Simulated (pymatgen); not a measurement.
# TiNI seen with X-rays and with neutrons

TiNI, orthorhombic, space group Pmmn (No. 59), with a = 3.515 Å, b = 3.941 Å and c = 8.955 Å. Both patterns were computed from this one structure by kinematic theory, for Cu Kα radiation (1.5418 Å) and neutrons of 1.622 Å (nuclear scattering alone). The axis d doesn’t depend on the wavelength, so lines of the same planes stand at the same place.

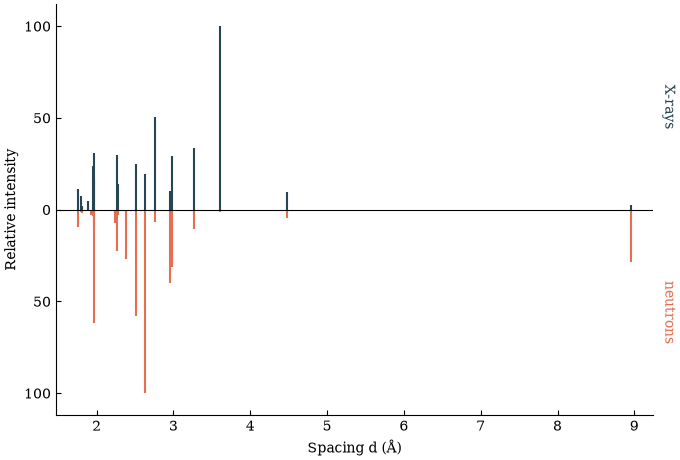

In the range that both cover, (011) (d = 3.607 Å) is the strongest line with X-rays and (110) (d = 2.623 Å) with neutrons. (110) goes from 19 % with X-rays to 100 % with neutrons. (011) goes from 100 % with X-rays to 1 % with neutrons. X-rays scatter from electrons, so I with 53 of them outweighs N with 7, and the atoms' scattering falls off towards small d. Neutrons scatter from nuclei, without such a fall-off, and with scattering lengths that have nothing to do with the number of electrons: 5.3 fm for I, −3.4 fm for Ti and 9.4 fm for N. The negative sign of Ti means a phase opposite to that of the other nuclei. Both patterns are scaled to their strongest line in the range shown, and some weak lines are left out.

What the underlying runs cost (pymatgen, TiIN), all on 1 thread of Arm Neoverse V2, shared host:

| run | wall time |
| --- | --- |
| X-ray powder pattern | 1.2 s |
| neutron powder pattern | 1.2 s |
